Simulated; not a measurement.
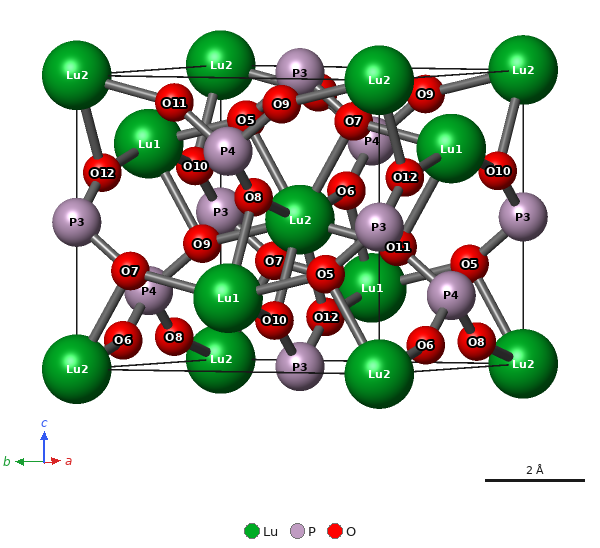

**Figure 1.** The structure (ball-and-stick view of the cell 2 times as large as that of the calculation, set on its symmetry axes, seen at an oblique angle; atoms are numbered from 1 in the order of the input).

# Field-gradient calculation of LuPO₄

The run: field-gradient calculation of LuPO₄ (I4₁/amd, 12 atoms in the cell). Method and program: DFT, r2SCAN, plane-wave PAW, default files, scalar-relativistic, frozen cores, no spin polarisation.

It belongs to a series of runs on one base structure; here: functional r2SCAN at the relaxed positions. Figures and captions count atoms from 1; the log counts them from 0 in places.

## The input
```yaml
crystal:
  lattice:
    - [-3.4025, 3.4025, 2.98625]
    - [3.4025, -3.4025, 2.98625]
    - [3.4025, 3.4025, -2.98625]
  atoms:
    - { symbol: Lu, position: [0.75, 0.25, 0.5] }
    - { symbol: Lu, position: [0.0, 0.0, 0.0] }
    - { symbol: P, position: [0.5, 0.5, 0.0] }
    - { symbol: P, position: [0.25, 0.75, 0.5] }
    - { symbol: O, position: [0.5144830807, 0.3371435368, 0.1773395439] }
    - { symbol: O, position: [0.0871435368, 0.4098039929, 0.3226604561] }
    - { symbol: O, position: [0.1598039929, 0.3371435368, 0.8226604561] }
    - { symbol: O, position: [0.0871435368, 0.7644830807, 0.6773395439] }
    - { symbol: O, position: [0.2355169193, 0.9128564632, 0.3226604561] }
    - { symbol: O, position: [0.6628564632, 0.4855169193, 0.8226604561] }
    - { symbol: O, position: [0.5901960071, 0.9128564632, 0.6773395439] }
    - { symbol: O, position: [0.6628564632, 0.8401960071, 0.1773395439] }
kpoints:
  mp_grid: { grid: [5, 5, 5] }
scf:
  occupations: { method: fermi_dirac, width: 0.02 }
hamiltonian:
  xc: r2scan
  pseudopotentials: { kind: paw, frozen_core: stored }
output:
  forces: true
  stress: true
  populations: true
  efg: { quadrupole_moments_barn: { Lu: 3.49, O: -0.02558 } }
```

Run on 1 thread of Intel Xeon @ 2.90GHz (Ice Lake), 64 GiB of memory available, shared host.

Launch command:
```bash
dft run input.yaml --threads 1 --pin off --max-ram 3072MiB --backend cpu --events-out ev --progress --plain --runs-dir out
```

## The program's output
```
Lu: projections on atomic orbitals take those of the free atom [Kr 4d10] 4f14 5s2 5p6 5d1 6s2, of charge +0.00 (hamiltonian.pseudopotentials.projection_atoms); the dataset's partial waves leave at most 5.1e-5 of an orbital's norm unspanned inside its sphere
Lu: output.efg is read without spin–orbit coupling, which moves field gradients at and beside such atoms by some per cent and up to a factor of two; PAW files take it under magnetization.noncollinear and magnetization.spin_orbit
Engine: dft, x86_64-unknown-linux-gnu
Pseudopotentials: kind: paw
Pseudopotential: Lu, paw, valence charge 25, recommended cutoff 500 eV (meta_gga), Lu.paw
Pseudopotential: P, paw, valence charge 5, recommended cutoff 500 eV (meta_gga), P.paw
Pseudopotential: O, paw, valence charge 6, recommended cutoff 500 eV (meta_gga), O.paw
Functional definition: r2SCAN
  parameter k0 = 0.174
  parameter k1 = 0.065
  parameter a1 = 4.9479
  exchange = r2scan_x(k0 = k0, k1 = k1, a1 = a1)
  correlation = r2scan_c
Crystal: 12 atoms, lattice volume = 138.287 Å³
Basis set: ecut = 500 eV, 3539 PW (Γ), exchange–correlation on 180×180×180 points (64 copies of the dense FFT grid, shifted against one another)
Bands: 66, of which v1, the nominal top of the filled ones, is band 54 counted from 1 (53 counted from 0)
Symmetry: 16 space group operations
Space group: I41/amd (ITA 141), of the structure as read, at distance tolerance 5.2e-5 Å
k-points: 18 of 125
Non-local potential: Lu, projectors of the file, l = 0: 3, l = 1: 2, l = 2: 2, l = 3: 3
Non-local potential: P, projectors of the file, l = 0: 2, l = 1: 2, l = 2: 2
Non-local potential: O, projectors of the file, l = 0: 2, l = 1: 2, l = 2: 1
PAW form: soft (Blöchl's): semilocal exchange-correlation on the pseudo side does not see the compensation charge
PAW frozen core: Lu, as the file was generated: the input asks for it (`frozen_core: stored`)
PAW frozen core: P, as the file was generated: the input asks for it (`frozen_core: stored`)
PAW frozen core: O, as the file was generated: the input asks for it (`frozen_core: stored`)
PAW one-centre angular grid: Lu, 974 points (default); XC on 160 Gauss nodes
PAW one-centre angular grid: P, 302 points (default); XC on 160 Gauss nodes
PAW one-centre angular grid: O, 302 points (default); XC on 160 Gauss nodes
Initial density: superposition of atomic densities (neutral atoms: chi_scale 0, normalization atom), corrected by the library's trained network
Initial wavefunctions: pseudopotential atomic-orbital guess
Functional: x = r2scan, c = r2scan; τ floored in thin density (d = 2e-4 eV/Å³)
SCF iter   1: F=—  HF=-35572.512304 eV  |F-HF|=—  |Δ(HF+E_count)|=         —  Δρ=1.00e-2  dr2=1.10e-1  dr2_τ=1.00e0  ethr=1.77e-3  ⟨swp⟩=7.6  Hψ=5468  notcnv=0  defer=6
preconditioner: auto → Resta (q_TF=auto, 2.618 Å⁻¹)  ε∞=4.6  [insulator: Δε(μ)=6.793 eV  Ē_g=16.921 eV  σ=0.020 eV  W_gap=1.00  n_scr=46 (ndim 8)  ℏωp=32.2 eV  f_vac=0.077  D(μ)=0.00/eV (n_scr^D=0)  ε∞_Penn≈4.6]
SCF iter   2: F=—  HF=-35572.755508 eV  |F-HF|=—  |Δ(HF+E_count)|=   2.43e-1  Δρ=6.54e-3  dr2=3.50e-2  dr2_τ=6.85e-3  ethr=1.02e-4  ⟨swp⟩=3.9  Hψ=2692  notcnv=0  defer=82
SCF iter   3: F=—  HF=-35572.740994 eV  |F-HF|=—  |Δ(HF+E_count)|=   1.45e-2  Δρ=4.16e-3  dr2=1.26e-2  dr2_τ=1.24e-3  ethr=3.24e-5  ⟨swp⟩=3.0  Hψ=2331  notcnv=0  defer=82
SCF iter   4: F=—  HF=-35572.740300 eV  |F-HF|=—  |Δ(HF+E_count)|=   6.94e-4  Δρ=1.11e-3  dr2=1.24e-3  dr2_τ=1.59e-4  ethr=1.17e-5  ⟨swp⟩=3.0  Hψ=2427  notcnv=0  defer=82
SCF iter   5: F=—  HF=-35572.740240 eV  |F-HF|=—  |Δ(HF+E_count)|=   6.00e-5  Δρ=1.95e-4  dr2=5.02e-5  dr2_τ=1.02e-5  ethr=1.15e-6  ⟨swp⟩=2.5  Hψ=1989  notcnv=0  defer=82
SCF iter   6: F=—  HF=-35572.740432 eV  |F-HF|=—  |Δ(HF+E_count)|=   1.92e-4  Δρ=6.45e-5  dr2=7.22e-6  dr2_τ=4.56e-7  ethr=4.65e-8  ⟨swp⟩=2.0  Hψ=2072  notcnv=0  defer=82
SCF iter   7: F=—  HF=-35572.740432 eV  |F-HF|=—  |Δ(HF+E_count)|=   3.30e-7  Δρ=1.73e-5  dr2=4.53e-7  dr2_τ=4.42e-8  ethr=6.69e-9  ⟨swp⟩=2.0  Hψ=1934  notcnv=0  defer=82
SCF iter   8: F=-35572.740432 eV  HF=-35572.740432 eV  |F-HF|=1.82e-8  |Δ(HF+E_count)|=   2.18e-8  Δρ=3.79e-6  dr2=2.38e-8  dr2_τ=1.48e-9  ethr=9.26e-11  ⟨swp⟩=14.6  Hψ=6415  notcnv=0
SCF 1 converged in 8 iterations: F = -35572.740432 eV  dr2 = 2.38e-8
  greatest PAW one-centre occupation: 0.996 electrons in one spin orbital (limit 2), on the Lu atom at site 1 (counted from 0), in its partial waves of l = 3
```

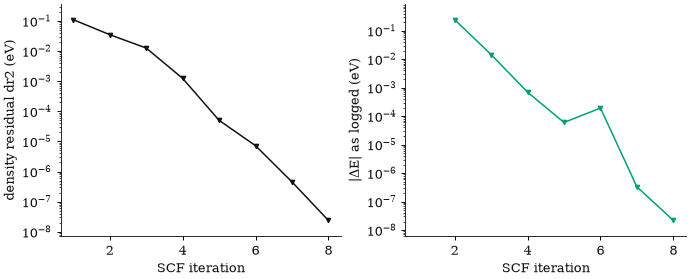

**Figure 2.** Convergence of the self-consistent field: density residual dr2 and size of the energy change against the SCF iteration. The residual falls at every step.

```
SCF converged after 8 iterations
Free energy (F): -35572.740432 eV
Harris-Foulkes:  -35572.740432 eV  (|F-HF|=1.82e-8)
Internal energy: -35572.740432 eV  (E = F + TS)
E sigma→0 (E₀):  -35572.740432 eV
Fermi energy:    11.378246 eV
--- Per-component energies (eV) ---
  E_band       = -153.740222
  E_kinetic    = 2425.270883
  E_local      = -17666.026398  (includes V_loc(G=0)·N_el)
  E_nonlocal   = 1582.123990
  E_hartree    = 7288.644060
  E_xc         = -1143.297572
  E_vxc        = -1576.846587  (∫ρ·V_xc dr)
  E_paw        = -17202.603980  (= ΣΔE_a)
  E_vpaw       = 409.846330  (= ΣTr[D̂ρ^β])
  E_aug_tail   = 0.008595  (compensation charges beyond the density's cutoff)
  E_vtau       = 94.588265  (kinetic-family band-sum trace: ∫τ·v_τ [+ j·A + Jᵃ·Aᵃ] dr)
  E_ewald      = -10856.860010
  E_smearing   = -0.000000  (= −TS)
  E_closure    = -0.000000  (closes the sum)
  Σ components = -35572.740432   (vs F -35572.740432, Δ=0.00e0)
--- Forces (eV/Å), atoms counted from 1 ---
  atom   1  Lu     0.00000000     0.00000000     0.00000000
  atom   2  Lu     0.00000000     0.00000000     0.00000000
  atom   3  P      0.00000000     0.00000000     0.00000000
  atom   4  P     -0.00000000    -0.00000000     0.00000000
  atom   5  O      0.00000000    -0.40464362     0.29899810
  atom   6  O      0.40464362     0.00000000     0.29899810
  atom   7  O      0.00000000     0.40464362     0.29899810
  atom   8  O     -0.40464362     0.00000000     0.29899810
  atom   9  O      0.00000000     0.40464362    -0.29899810
  atom  10  O      0.40464362     0.00000000    -0.29899810
  atom  11  O     -0.00000000    -0.40464362    -0.29899810
  atom  12  O     -0.40464362    -0.00000000    -0.29899810
  max |Σ_I F_I| component: 1.11e-16 eV/Å
--- Stress (GPa, compression-positive) ---
       -2.096003      -0.000000       0.000000
       -0.000000      -2.096003       0.000000
       -0.000000      -0.000000      -2.979384
  P = ⅓ Tr σ = -2.3905 GPa (-23.905 kbar)
--- PAW observables at the nuclei: V_zz in 10²¹ V/m², potentials from the cell's mean, atoms counted from 1 ---
  atom   1  Lu V_zz =    -2.672477   η = 0.0000   by run symmetry: allowed   C_q = -225.5245 MHz
            electrostatic potential = -13867.506975 V   contact ρ = none
  atom   2  Lu V_zz =    -2.672477   η = 0.0000   by run symmetry: allowed   C_q = -225.5245 MHz
            electrostatic potential = -13867.506975 V   contact ρ = none
  atom   3  P  V_zz =    -0.990242   η = 0.0000   by run symmetry: allowed
            electrostatic potential = -1492.633902 V   contact ρ = none
  atom   4  P  V_zz =    -0.990242   η = 0.0000   by run symmetry: allowed
            electrostatic potential = -1492.633902 V   contact ρ = none
  atom   5  O  V_zz =    +9.754786   η = 0.1818   by run symmetry: allowed   C_q = -6.0335 MHz
            electrostatic potential = -625.085223 V   contact ρ = none
  atom   6  O  V_zz =    +9.754786   η = 0.1818   by run symmetry: allowed   C_q = -6.0335 MHz
            electrostatic potential = -625.085223 V   contact ρ = none
  atom   7  O  V_zz =    +9.754786   η = 0.1818   by run symmetry: allowed   C_q = -6.0335 MHz
            electrostatic potential = -625.085223 V   contact ρ = none
  atom   8  O  V_zz =    +9.754786   η = 0.1818   by run symmetry: allowed   C_q = -6.0335 MHz
            electrostatic potential = -625.085223 V   contact ρ = none
  atom   9  O  V_zz =    +9.754786   η = 0.1818   by run symmetry: allowed   C_q = -6.0335 MHz
            electrostatic potential = -625.085223 V   contact ρ = none
  atom  10  O  V_zz =    +9.754786   η = 0.1818   by run symmetry: allowed   C_q = -6.0335 MHz
            electrostatic potential = -625.085223 V   contact ρ = none
  atom  11  O  V_zz =    +9.754786   η = 0.1818   by run symmetry: allowed   C_q = -6.0335 MHz
            electrostatic potential = -625.085223 V   contact ρ = none
  atom  12  O  V_zz =    +9.754786   η = 0.1818   by run symmetry: allowed   C_q = -6.0335 MHz
            electrostatic potential = -625.085223 V   contact ρ = none
--- Band table (eV; the first three rows and the last of 18) ---
  k-point 0: bands = ["-46.5502", "-46.5406", "-16.8797", "-16.8797", "-16.8451", "-16.7565", "-16.6251", "-16.6251", "-13.4536", "-12.8964", "-10.7201", "-10.6554", "-10.4029", "-10.4029", "-10.2301", "-10.2301", "-0.6578", "0.5777", "1.9445", "2.3136", "2.3136", "2.8150", "3.4280", "3.4280", "3.8299", "4.2956", "4.8621", "4.9867", "5.1029", "5.1029", "5.9892", "5.9892", "6.3024", "6.3024", "6.3438", "6.3438", "6.3617", "6.4175", "6.4546", "6.4638", "6.5352", "6.6217", "6.6217", "6.6359", "6.7603", "7.0121", "7.0588", "7.0588", "7.3369", "7.3369", "7.5731", "7.6129", "7.6129", "7.9934", "14.7554", "15.5158", "16.4011", "16.4388", "16.4388", "16.6149", "16.8390", "16.8390", "17.2101", "17.4265", "18.3082", "19.1458"]
  k-point 1: bands = ["-46.5493", "-46.5415", "-16.9168", "-16.8642", "-16.8010", "-16.7750", "-16.6611", "-16.6128", "-13.3515", "-12.9011", "-10.6768", "-10.6397", "-10.4541", "-10.4285", "-10.3160", "-10.2727", "-0.4119", "0.6695", "2.1096", "2.2513", "2.2993", "2.9408", "3.1922", "3.2011", "4.0190", "4.4333", "4.8665", "5.0899", "5.0941", "5.1463", "5.9420", "6.0599", "6.2269", "6.2649", "6.2917", "6.3282", "6.3521", "6.4076", "6.4605", "6.4719", "6.5307", "6.5634", "6.5686", "6.6010", "6.6875", "6.8766", "6.8966", "6.9691", "7.2289", "7.3147", "7.5887", "7.6161", "7.6253", "7.8834", "15.2425", "15.2670", "16.0514", "16.3521", "16.5150", "16.6143", "16.6534", "17.2524", "17.4622", "18.0737", "18.7219", "18.7547"]
  k-point 2: bands = ["-46.5469", "-46.5439", "-16.9189", "-16.8733", "-16.8166", "-16.7408", "-16.6864", "-16.6257", "-13.1301", "-12.9579", "-10.5970", "-10.5844", "-10.5248", "-10.4736", "-10.4691", "-10.3823", "0.1738", "0.6620", "2.2717", "2.4320", "2.5208", "2.6850", "2.7687", "2.9108", "4.3671", "4.6141", "4.7855", "5.2391", "5.4011", "5.4831", "5.5284", "6.0525", "6.1388", "6.1713", "6.2406", "6.2889", "6.3029", "6.3163", "6.3414", "6.4732", "6.4797", "6.5220", "6.5372", "6.5875", "6.6027", "6.6232", "6.6561", "6.6802", "7.3375", "7.4106", "7.5157", "7.5471", "7.6413", "7.6984", "15.1082", "15.3986", "16.2837", "16.3478", "16.4055", "16.6294", "16.9227", "17.6659", "17.8924", "18.5580", "18.6464", "18.7116"]
  k-point 17: bands = ["-46.5459", "-46.5450", "-16.9039", "-16.8969", "-16.8232", "-16.7742", "-16.6285", "-16.6129", "-13.1471", "-13.0924", "-10.7335", "-10.7176", "-10.3733", "-10.3524", "-10.3396", "-10.2968", "0.0545", "0.2020", "2.2026", "2.2634", "2.6418", "2.7473", "3.1361", "3.3629", "4.3911", "4.4669", "4.8199", "4.8644", "5.7253", "5.8240", "5.8269", "6.0515", "6.1428", "6.1690", "6.2086", "6.2756", "6.3646", "6.3811", "6.4568", "6.4775", "6.5040", "6.5067", "6.5068", "6.5068", "6.5911", "6.6242", "6.7315", "6.8825", "7.0295", "7.0624", "7.2415", "7.2945", "7.5345", "7.5454", "15.8287", "16.0440", "16.2430", "16.4850", "16.6051", "16.9408", "17.1092", "17.3695", "17.3754", "17.4006", "18.6226", "18.8914"]
--- Löwdin populations: 12 sites ---
  site symbol       q [e]
     0     Lu     23.8059
     1     Lu     23.8059
     2      P      2.7666
     3      P      2.7666
     4      O      6.7500
     5      O      6.7500
     6      O      6.7500
     7      O      6.7500
     8      O      6.7500
     9      O      6.7500
    10      O      6.7500
    11      O      6.7500
  spilling = 0.007919 (of n_electrons = 108.000000)
```

## File populations.tsv
```
# site	symbol	l	j	q
# orbitals = lowdin
# n_electrons = 108.000000
# spilling = 0.007919
# projection_atom_Lu: [Kr 4d10] 4f14 5s2 5p6 5d1 6s2
0	Lu	0_5S	-	1.986875
0	Lu	0_6S	-	0.331186
0	Lu	1_5P	-	5.985290
0	Lu	2_5D	-	1.507596
0	Lu	3_4F	-	13.994967
1	Lu	0_5S	-	1.986875
1	Lu	0_6S	-	0.331186
1	Lu	1_5P	-	5.985290
1	Lu	2_5D	-	1.507596
1	Lu	3_4F	-	13.994967
2	P	0_3S	-	0.766872
2	P	1_3P	-	1.999769
3	P	0_3S	-	0.766872
3	P	1_3P	-	1.999769
4	O	0_2S	-	1.662633
4	O	1_2P	-	5.087324
5	O	0_2S	-	1.662633
5	O	1_2P	-	5.087324
6	O	0_2S	-	1.662633
6	O	1_2P	-	5.087324
7	O	0_2S	-	1.662633
7	O	1_2P	-	5.087324
8	O	0_2S	-	1.662633
8	O	1_2P	-	5.087324
9	O	0_2S	-	1.662633
9	O	1_2P	-	5.087324
10	O	0_2S	-	1.662633
10	O	1_2P	-	5.087324
11	O	0_2S	-	1.662633
11	O	1_2P	-	5.087324
```

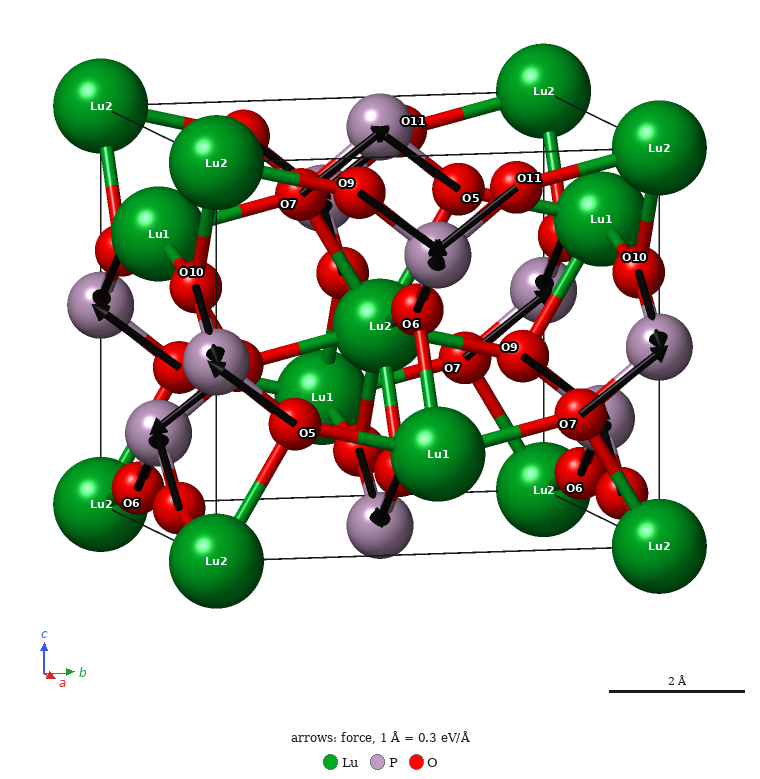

**Figure 3.** Forces on the atoms as black arrows (ball-and-stick view of the cell 2 times as large as that of the calculation, set on its symmetry axes, seen slightly off an axis; atoms are numbered from 1 in the order of the input). The largest act on all 8 O atoms (0.50 eV/Å). The geometry is not a stationary point of this energy.

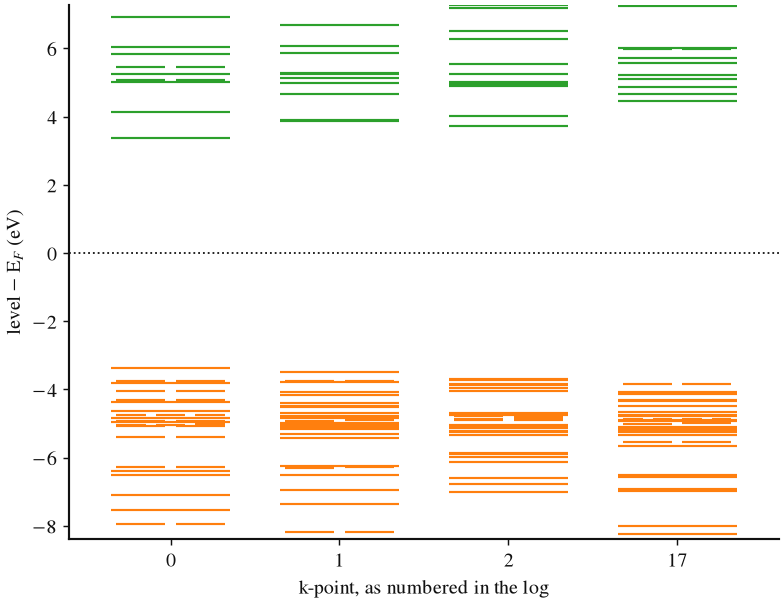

**Figure 4.** Kohn–Sham levels near the Fermi level (dotted) at the few k-points that the log prints; levels within 0.02 eV of each other stand side by side. Among these points the highest filled and lowest empty levels are 6.76 eV apart, which is the gap on the mesh.

## Results in brief

```tsv
quantity	value
outcome	converged
space group (tolerance 0.01 Å)	I4₁/amd (141)
electrons treated	108
free energy	−35572.7404 eV
Fermi energy	11.378 eV
gap on the k-point mesh	6.76 eV
pressure	−2.39 GPa
field gradient V_zz (10²¹ V/m²)	Lu −2.67, Lu −2.67, P −0.99, P −0.99, O 9.75, O 9.75, O 9.75, O 9.75 (the first 8 of 12 sites)
largest force (length of the vector), held atoms and coordinates included	0.503 eV/Å
wall time	21 s
peak memory	0.94 GiB
```

Warnings of the run: the field gradients leave out spin–orbit coupling.
